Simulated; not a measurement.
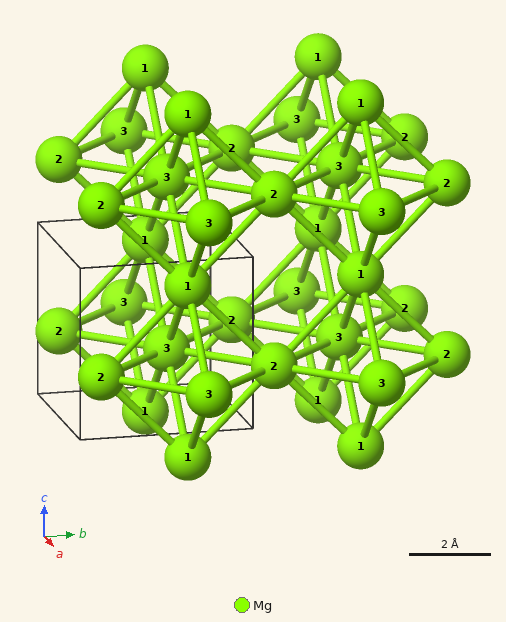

The starting structure (ball-and-stick view of the cell of the calculation, repeated 2 × 2 × 2, seen slightly off an axis; atoms are numbered from 1 in the order of the input). Near neighbours in the crystal (not all of them lie inside the picture): Mg has 8 Mg at 3.14 Å.

**Geometry relaxation, with input and output: Mg**

System: Mg (Pm-3m, 3 atoms in the cell).
Method: DFT PBE, scalar-relativistic, plane waves, PAW, no spin polarisation.

The structure derives from a Materials Project entry. It belongs to a series of runs on one base structure; here: 2 of 2 Li taken out, relaxed. Figures and captions count atoms from 1; the log counts them from 0 in places.

## The program's output
```
Engine: dft, aarch64-unknown-linux-gnu
Pseudopotentials: kind: paw
Pseudopotential: Mg, paw, valence charge 10, recommended cutoff 420 eV (normal), Mg.paw
Functional definition: PBE
  parameter kappa = 0.804
  parameter beta = 0.06672455060314922
  exchange = pbe_x(kappa = kappa, mu = beta*pi^2/3)
  correlation = pbe_c(beta = beta)
Crystal: 3 atoms, lattice volume = 87.981 Å³
Basis set: ecut = 420 eV, 1743 PW (Γ), exchange–correlation on 60×60×60 points (8 copies of the dense FFT grid, shifted against one another)
Bands: 19, of which v1, the nominal top of the filled ones, is band 15 counted from 1 (14 counted from 0)
Symmetry: 48 space group operations
Space group: Pm-3m (ITA 221), of the structure as read, at distance tolerance 4.4e-5 Å
k-points: 10 of 64
Non-local potential: Mg, projectors of the file, l = 0: 3, l = 1: 2, l = 2: 1
PAW form: soft (Blöchl's): semilocal exchange-correlation on the pseudo side does not see the compensation charge
PAW one-centre angular grid: Mg, 110 points (default); XC on 64 Gauss nodes
Initial density: superposition of atomic densities (neutral atoms: chi_scale 0, normalization atom), corrected by the library's trained network
Initial wavefunctions: pseudopotential atomic-orbital guess
Functional: x = pbe(κ = 0.804, μ = 0.2195149727645171), c = pbe(β = 0.06672455060314922)
SCF iter   1: F=—  HF=-5770.551763 eV  |F-HF|=—  |Δ(HF+E_count)|=         —  Δρ=6.44e-4  dr2=7.59e-4  ethr=1.77e-3  ⟨swp⟩=5.6  Hψ=1930  notcnv=0  defer=6
automatic band count: the SCF goes on with 23 bands, as 19 were too few: the levels above may hold too much charge
preconditioner: auto → Kerker (q_TF=auto, 2.280 Å⁻¹)  [metal: Δε(μ)=0.081 eV  Ē_g=6.841 eV  σ=0.100 eV  W_gap=0.43  n_scr=18 (ndim 8)  ℏωp=9.7 eV  f_vac=0.009  D(μ)=2.15/eV (n_scr^D=18)]
SCF iter   2: F=—  HF=-5770.551063 eV  |F-HF|=—  |Δ(HF+E_count)|=   6.99e-4  Δρ=4.23e-4  dr2=3.43e-4  ethr=2.53e-6  ⟨swp⟩=2.1  Hψ=444  notcnv=0  defer=6
SCF iter   3: F=—  HF=-5770.551156 eV  |F-HF|=—  |Δ(HF+E_count)|=   9.31e-5  Δρ=2.40e-4  dr2=1.13e-4  ethr=1.14e-6  ⟨swp⟩=2.8  Hψ=347  notcnv=0  defer=6
SCF iter   4: F=—  HF=-5770.551181 eV  |F-HF|=—  |Δ(HF+E_count)|=   2.44e-5  Δρ=1.51e-4  dr2=1.87e-5  ethr=3.77e-7  ⟨swp⟩=2.0  Hψ=238  notcnv=0  defer=6
SCF iter   5: F=—  HF=-5770.551425 eV  |F-HF|=—  |Δ(HF+E_count)|=   2.44e-4  Δρ=6.92e-5  dr2=2.47e-6  ethr=6.24e-8  ⟨swp⟩=2.0  Hψ=360  notcnv=0  defer=6
SCF iter   6: F=—  HF=-5770.551423 eV  |F-HF|=—  |Δ(HF+E_count)|=   2.28e-6  Δρ=2.72e-5  dr2=3.52e-7  ethr=8.24e-9  ⟨swp⟩=2.5  Hψ=389  notcnv=0  defer=6
SCF iter   7: F=-5770.551422 eV  HF=-5770.551422 eV  |F-HF|=6.55e-8  |Δ(HF+E_count)|=   3.40e-7  Δρ=9.80e-6  dr2=4.24e-8  ethr=3.33e-10  ⟨swp⟩=7.6  Hψ=851  notcnv=0
SCF 1 converged in 7 iterations: F = -5770.551422 eV  dr2 = 4.24e-8
  greatest PAW one-centre occupation: 1.000 electrons in one spin orbital (limit 2), on the Mg atom at site 1 (counted from 0), in its partial waves of l = 0
relax step   1: F+E_penalty+E_count = -5770.55142234 eV  Δ(F+E_penalty+E_count) = +0.000e0 eV  max|allowed force component| = 3.909e-29 eV/Å  Δτ_max = 0.0000 Å  P = -1.023 GPa  Ω = 87.981 Å³  (7 SCF iters, dr2 threshold 1.00e-7 eV, accepted)
Crystal: 3 atoms, lattice volume = 85.380 Å³
Bands: 23, of which v1, the nominal top of the filled ones, is band 15 counted from 1 (14 counted from 0)
Initial density: handed on by an earlier stage of this run
Initial wavefunctions: those handed on with the density
iter 1 solved again at ethr=6.17e-7 eV; its pass at ethr=3.10e-3 eV (dr2=1.85e-4 eV) is discarded
SCF iter   1: F=—  HF=-5770.562643 eV  |F-HF|=—  |Δ(HF+E_count)|=         —  Δρ=2.75e-4  dr2=1.87e-4  ethr=6.17e-7  ⟨swp⟩=2.0  Hψ=1372  notcnv=0
preconditioner: auto → Kerker (q_TF=auto, 2.292 Å⁻¹)  [metal: Δε(μ)=0.073 eV  Ē_g=6.966 eV  σ=0.100 eV  W_gap=0.39  n_scr=18 (ndim 8)  ℏωp=9.8 eV  f_vac=0.003  D(μ)=2.20/eV (n_scr^D=18)]
SCF iter   2: F=—  HF=-5770.562731 eV  |F-HF|=—  |Δ(HF+E_count)|=   8.79e-5  Δρ=1.96e-4  dr2=9.50e-5  ethr=6.17e-7  ⟨swp⟩=1.0  Hψ=230  notcnv=0
SCF iter   3: F=—  HF=-5770.562685 eV  |F-HF|=—  |Δ(HF+E_count)|=   4.60e-5  Δρ=4.98e-5  dr2=5.64e-6  ethr=3.17e-7  ⟨swp⟩=1.7  Hψ=253  notcnv=0
SCF iter   4: F=—  HF=-5770.562683 eV  |F-HF|=—  |Δ(HF+E_count)|=   2.01e-6  Δρ=1.26e-5  dr2=4.03e-7  ethr=1.88e-8  ⟨swp⟩=2.4  Hψ=314  notcnv=0
SCF iter   5: F=-5770.562683 eV  HF=-5770.562683 eV  |F-HF|=1.60e-8  |Δ(HF+E_count)|=   9.16e-8  Δρ=6.81e-6  dr2=1.04e-7  ethr=1.00e-9  ⟨swp⟩=4.7  Hψ=734  notcnv=0
SCF 2 converged in 5 iterations: F = -5770.562683 eV  dr2 = 1.04e-7
  greatest PAW one-centre occupation: 1.000 electrons in one spin orbital (limit 2), on the Mg atom at site 2 (counted from 0), in its partial waves of l = 0
relax step   2: F+E_penalty+E_count = -5770.56268261 eV  Δ(F+E_penalty+E_count) = -1.126e-2 eV  max|allowed force component| = 8.033e-29 eV/Å  Δτ_max = 0.0000 Å  P = -0.342 GPa  Ω = 85.380 Å³  energy of the carried Pulay correction = +3.768e-5 eV  (5 SCF iters, dr2 threshold 3.00e-7 eV, accepted)
Crystal: 3 atoms, lattice volume = 84.131 Å³
Basis set: ecut = 420 eV, 1647 PW (Γ), exchange–correlation on 60×60×60 points (8 copies of the dense FFT grid, shifted against one another)
iter 1 solved again at ethr=1.54e-7 eV; its pass at ethr=3.10e-3 eV (dr2=4.62e-5 eV) is discarded
SCF iter   1: F=—  HF=-5770.563857 eV  |F-HF|=—  |Δ(HF+E_count)|=         —  Δρ=1.37e-4  dr2=4.75e-5  ethr=1.54e-7  ⟨swp⟩=2.7  Hψ=1376  notcnv=0
preconditioner: auto → Kerker (q_TF=auto, 2.297 Å⁻¹)  [metal: Δε(μ)=0.078 eV  Ē_g=7.027 eV  σ=0.100 eV  W_gap=0.42  n_scr=18 (ndim 8)  ℏωp=9.9 eV  f_vac=0.002  D(μ)=2.17/eV (n_scr^D=18)]
SCF iter   2: F=—  HF=-5770.563971 eV  |F-HF|=—  |Δ(HF+E_count)|=   1.15e-4  Δρ=9.86e-5  dr2=2.46e-5  ethr=1.54e-7  ⟨swp⟩=1.0  Hψ=230  notcnv=0
SCF iter   3: F=—  HF=-5770.563959 eV  |F-HF|=—  |Δ(HF+E_count)|=   1.18e-5  Δρ=2.45e-5  dr2=1.52e-6  ethr=8.19e-8  ⟨swp⟩=1.7  Hψ=253  notcnv=0
SCF iter   4: F=-5770.563959 eV  HF=-5770.563959 eV  |F-HF|=1.86e-8  |Δ(HF+E_count)|=   4.68e-7  Δρ=6.81e-6  dr2=1.17e-7  ethr=9.75e-10  ⟨swp⟩=5.7  Hψ=916  notcnv=0
SCF 3 converged in 4 iterations: F = -5770.563959 eV  dr2 = 1.17e-7
relax step   3: F+E_penalty+E_count = -5770.56395897 eV  Δ(F+E_penalty+E_count) = -1.276e-3 eV  max|allowed force component| = 4.777e-29 eV/Å  Δτ_max = 0.0000 Å  P = +0.024 GPa  Ω = 84.131 Å³  energy of the carried Pulay correction = +5.617e-5 eV  (4 SCF iters, dr2 threshold 2.92e-7 eV, accepted)
Initial wavefunctions: pseudopotential atomic-orbital guess (no wavefunctions were taken with the density)
iter 1 solved again at ethr=5.46e-8 eV; its pass at ethr=3.10e-3 eV (dr2=1.64e-5 eV) is discarded
SCF iter   1: F=—  HF=-5770.563765 eV  |F-HF|=—  |Δ(HF+E_count)|=         —  Δρ=1.00e-5  dr2=1.16e-7  ethr=5.46e-8  ⟨swp⟩=3.0  Hψ=1596  notcnv=0
preconditioner: auto → Kerker (q_TF=auto, 2.297 Å⁻¹)  [metal: Δε(μ)=0.081 eV  Ē_g=7.026 eV  σ=0.100 eV  W_gap=0.43  n_scr=18 (ndim 8)  ℏωp=9.9 eV  f_vac=0.002  D(μ)=2.16/eV (n_scr^D=18)]
SCF iter   2: F=—  HF=-5770.563900 eV  |F-HF|=—  |Δ(HF+E_count)|=   1.35e-4  Δρ=7.22e-6  dr2=8.00e-8  ethr=3.88e-10  ⟨swp⟩=2.0  Hψ=383  notcnv=0
SCF iter   3: F=—  HF=-5770.563900 eV  |F-HF|=—  |Δ(HF+E_count)|=   1.83e-8  Δρ=4.20e-6  dr2=1.08e-8  ethr=2.67e-10  ⟨swp⟩=3.0  Hψ=354  notcnv=0
SCF iter   4: F=—  HF=-5770.563900 eV  |F-HF|=—  |Δ(HF+E_count)|=   1.31e-9  Δρ=2.55e-6  dr2=1.88e-9  ethr=3.61e-11  ⟨swp⟩=2.9  Hψ=387  notcnv=0
SCF iter   5: F=-5770.563900 eV  HF=-5770.563900 eV  |F-HF|=5.82e-11  |Δ(HF+E_count)|=   1.39e-9  Δρ=3.75e-7  dr2=7.25e-11  ethr=2.30e-12  ⟨swp⟩=4.5  Hψ=659  notcnv=0
SCF 4 converged in 5 iterations: F = -5770.563900 eV  dr2 = 7.25e-11
relax step   4: F+E_penalty+E_count = -5770.56389969 eV  Δ(F+E_penalty+E_count) = +5.927e-5 eV  max|allowed force component| = 4.251e-29 eV/Å  Δτ_max = 0.0000 Å  P = +0.024 GPa  Ω = 84.131 Å³  stress off target by 2.41e-2 GPa  SCF on the basis re-selected at this cell (its energy is not comparable with the rows above)  (5 SCF iters)
```

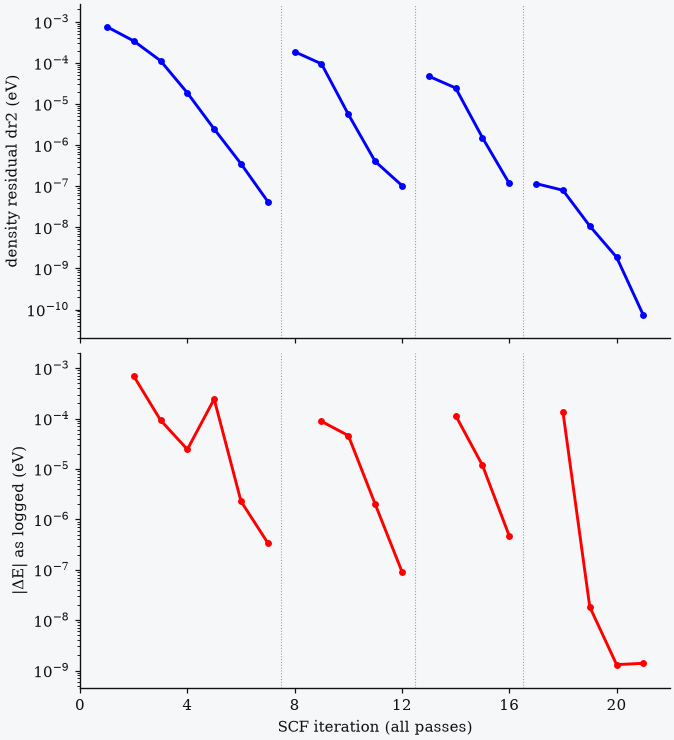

Convergence of the self-consistent field: density residual dr2 and size of the energy change against the SCF iteration. The dotted lines part the SCF passes of the relaxation: geometry steps, rejected trials and re-solves on a re-selected basis. The passes take 7, 5, 4 and 5 iterations.

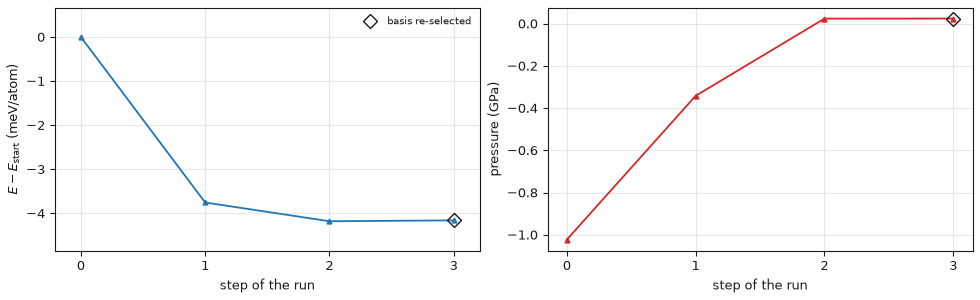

Progress of the relaxation, step by step (the first geometry is step 0 here and step 1 in the log).

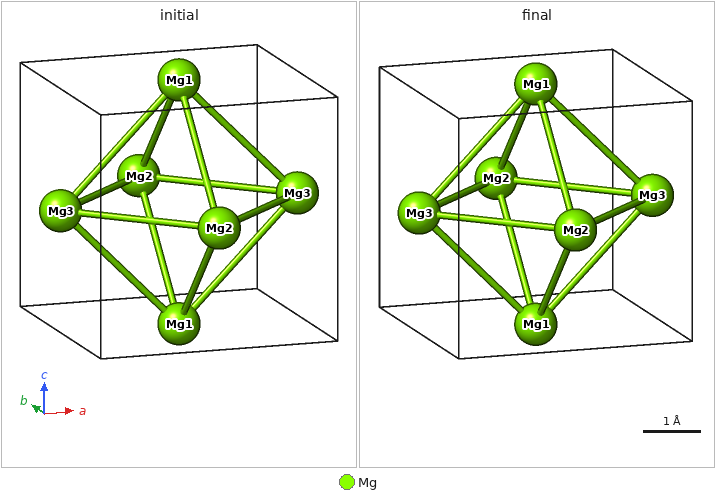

Before (left) and after (right) the relaxation, at one scale (ball-and-stick view of the cell of the calculation, seen slightly off an axis). The atoms keep their places relative to the cell (all moves are under 0.005 Å). The drawn cell changes as follows: a = b = c 4.448 → 4.382 Å (−1.5 %); the volume changes by −4.4 %. Among the contacts that change: Mg1–Mg2 3.145 → 3.098 Å. The space group stays Pm-3m (No. 221). Over 2 geometry steps the energy falls by 4.2 meV per atom. All forces vanish by symmetry, so only the cell relaxes. The pressure goes from −1.02 to 0.02 GPa. A last SCF at the same geometry on a re-selected plane-wave basis shifts the energy by +0.0 meV per atom. (Atoms are counted from 1 in the order of the input.)

```
basis re-selected at this cell: Δ(F+E_penalty+E_count) = +5.927e-5 eV, ΔP = +0.000 GPa vs the last step (what re-selecting the basis moved, of the pressure what is left beyond the Pulay correction that the steps carried, after the strain that the cell walked since its last selection, with what the two solves' SCF thresholds leave and, on support functions, any second-order correction that the steps lacked; it is no measure of the basis error at this ecutwfc). This SCF's stress stands 2.41e-2 GPa from its target on what of the cell is left free (relax.cell.stress_tol is 2.40e-1 GPa) and its largest allowed force component is 4.25e-29 eV/Å (relax.f_tol is 3.25e-2 eV/Å): within both
SCF converged after 5 iterations
Free energy (F): -5770.563900 eV
Harris-Foulkes:  -5770.563900 eV  (|F-HF|=5.82e-11)
Internal energy: -5770.553111 eV  (E = F + TS)
E sigma→0 (E₀):  -5770.558506 eV
Entropy (-TS):   -0.010788 eV (-3.596 meV/atom)
Fermi energy:    3.873204 eV
--- Per-component energies (eV) ---
  E_band       = -1123.463479
  E_kinetic    = 222.726383
  E_local      = -5252.762235  (includes V_loc(G=0)·N_el)
  E_nonlocal   = 287.999606
  E_hartree    = 1906.293972
  E_xc         = -83.779002
  E_vxc        = -108.036711  (∫ρ·V_xc dr)
  E_paw        = -878.128479  (= ΣΔE_a)
  E_vpaw       = -85.977922  (= ΣTr[D̂ρ^β])
  E_aug_tail   = -0.000008  (compensation charges beyond the density's cutoff)
  E_ewald      = -1972.903349
  E_smearing   = -0.010788  (= −TS)
  E_closure    = 0.000000  (closes the sum)
  Σ components = -5770.563900   (vs F -5770.563900, Δ=0.00e0)
--- Forces (eV/Å), atoms counted from 1 ---
  atom   1  Mg    -0.00000000    -0.00000000     0.00000000
  atom   2  Mg    -0.00000000     0.00000000     0.00000000
  atom   3  Mg     0.00000000     0.00000000    -0.00000000
  max |Σ_I F_I| component: 5.18e-29 eV/Å
--- Stress (GPa, compression-positive) ---
        0.024085      -0.000000       0.000000
       -0.000000       0.024085       0.000000
        0.000000       0.000000       0.024085
  P = ⅓ Tr σ = 0.0241 GPa (0.241 kbar)
--- Band table (eV; the first three rows and the last of 10) ---
  k-point 0: bands = ["-72.1267", "-72.1223", "-72.1223", "-38.8949", "-38.8949", "-38.8949", "-38.8826", "-38.8826", "-38.8826", "-38.8601", "-38.8601", "-38.8601", "-2.1798", "4.9340", "4.9340", "4.9340", "5.9862", "5.9862", "6.3781", "11.5898", "11.5898", "11.5898", "12.1521"]
  k-point 1: bands = ["-72.1261", "-72.1229", "-72.1223", "-38.8927", "-38.8927", "-38.8916", "-38.8833", "-38.8833", "-38.8827", "-38.8637", "-38.8616", "-38.8616", "-1.7122", "2.2488", "5.3384", "5.3384", "6.4525", "6.6019", "9.0576", "9.0576", "9.5814", "10.2627", "11.4735"]
  k-point 2: bands = ["-72.1252", "-72.1238", "-72.1223", "-38.8897", "-38.8897", "-38.8871", "-38.8847", "-38.8847", "-38.8828", "-38.8686", "-38.8632", "-38.8632", "-0.7014", "0.3292", "6.1502", "6.1502", "7.1494", "7.3842", "7.3842", "7.4417", "8.4800", "9.9273", "12.6303"]
  k-point 9: bands = ["-72.1238", "-72.1238", "-72.1238", "-38.8972", "-38.8972", "-38.8972", "-38.8937", "-38.8726", "-38.8726", "-38.8726", "-38.8559", "-38.8559", "2.2075", "3.3269", "3.3269", "3.3269", "3.8407", "3.8407", "3.8407", "6.1149", "16.2133", "16.2133", "16.2133"]
--- Relaxed structure (3 steps of the walk, 3 accepted, 1 SCFs on fresh bases) ---
  F+E_penalty+E_count = -5770.56389969 eV   max|allowed force component| = 4.251e-29 eV/Å   (the final SCF, on the basis selected at the relaxed cell)
  cell:  # Å, volume = 84.1306 Å³
    - [4.381787246546856, 7.703719777548943e-34, 1.925929944387236e-34]
    - [7.703719777548943e-34, 4.381787246546856, 6.419766481290786e-35]
    - [1.925929944387236e-34, 6.419766481290786e-35, 4.381787246546856]
  atoms:
    - { symbol: Mg, position: [0.49999999999999994, 0.49999999999999994, -3.3679509609259636e-35] }
    - { symbol: Mg, position: [0.49999999999999994, -6.495333996076317e-35, 0.49999999999999994] }
    - { symbol: Mg, position: [5.773630218724099e-35, 0.49999999999999994, 0.49999999999999994] }
```

## Trajectory as extended XYZ (Å, eV, eV/Å), 4 frames, from step=1 to step=4
```
3
Lattice="4.4476 0.0000 0.0000 0.0000 4.4476 0.0000 0.0000 0.0000 4.4476" Properties=species:S:1:pos:R:3:forces:R:3 step=1 energy=-5770.55142 pressure_GPa=-1.02
Mg    2.2238    2.2238    0.0000    0.0000   0.0000   0.0000
Mg    2.2238    0.0000    2.2238    0.0000   0.0000   0.0000
Mg    0.0000    2.2238    2.2238    0.0000   0.0000   0.0000
3
Lattice="4.4034 0.0000 0.0000 0.0000 4.4034 0.0000 0.0000 0.0000 4.4034" Properties=species:S:1:pos:R:3:forces:R:3 step=2 energy=-5770.56268 pressure_GPa=-0.34
Mg    2.2017    2.2017    0.0000    0.0000   0.0000   0.0000
Mg    2.2017    0.0000    2.2017    0.0000   0.0000   0.0000
Mg    0.0000    2.2017    2.2017    0.0000   0.0000   0.0000
3
Lattice="4.3818 0.0000 0.0000 0.0000 4.3818 0.0000 0.0000 0.0000 4.3818" Properties=species:S:1:pos:R:3:forces:R:3 step=3 energy=-5770.56396 pressure_GPa=0.02
Mg    2.1909    2.1909    0.0000    0.0000   0.0000   0.0000
Mg    2.1909    0.0000    2.1909    0.0000   0.0000   0.0000
Mg    0.0000    2.1909    2.1909    0.0000   0.0000   0.0000
3
Lattice="4.3818 0.0000 0.0000 0.0000 4.3818 0.0000 0.0000 0.0000 4.3818" Properties=species:S:1:pos:R:3:forces:R:3 step=4 energy=-5770.56390 pressure_GPa=0.02
Mg    2.1909    2.1909    0.0000    0.0000   0.0000   0.0000
Mg    2.1909    0.0000    2.1909    0.0000   0.0000   0.0000
Mg    0.0000    2.1909    2.1909    0.0000   0.0000   0.0000
```

The run was set up as follows.

## Input file
```yaml
crystal:
  lattice:
    - [4.4476464464, 0.0, 0.0]
    - [0.0, 4.4476464464, 0.0]
    - [0.0, 0.0, 4.4476464464]
  atoms:
    - { symbol: Mg, position: [0.5, 0.5, 0.0] }
    - { symbol: Mg, position: [0.5, 0.0, 0.5] }
    - { symbol: Mg, position: [0.0, 0.5, 0.5] }
basis:
  ecutwfc: 420
kpoints:
  mp_grid: { grid: [4, 4, 4] }
hamiltonian:
  xc: pbe
scf:
  occupations: { method: gaussian, width: 0.1 }
output:
  forces: true
  stress: true
  eigenvalues: true
relax:
  adjacent_minimum: "off"
  f_tol: 0.0325
  max_steps: 70
  cell: { stress_tol: 0.24 }
```

Run as:
```bash
dft run input.yaml --threads 2 --pin off --max-ram 5120MiB --backend cpu --events-out ev --progress --plain --runs-dir out
```

## Key numbers

| quantity | value |
| --- | --- |
| outcome | converged |
| space group (tolerance 0.01 Å) | Pm-3m (221) |
| electrons treated | 30 |
| free energy | −5770.5639 eV |
| Fermi energy | 3.873 eV |
| gap on the k-point mesh | none (metallic) |
| pressure | 0.02 GPa |
| final volume | 84.13 Å³ |
| largest force (length of the vector) at the end | under 0.001 eV/Å |
| final cell | a = 4.382 Å, b = 4.382 Å, c = 4.382 Å, α = 90.00°, β = 90.00°, γ = 90.00° |
| hardware | 2 threads of Arm Neoverse V1, 24 GiB of memory available, shared host |
| wall time | 2.6 s (CPU time 4.8 s) |
| peak memory | 0.29 GiB |
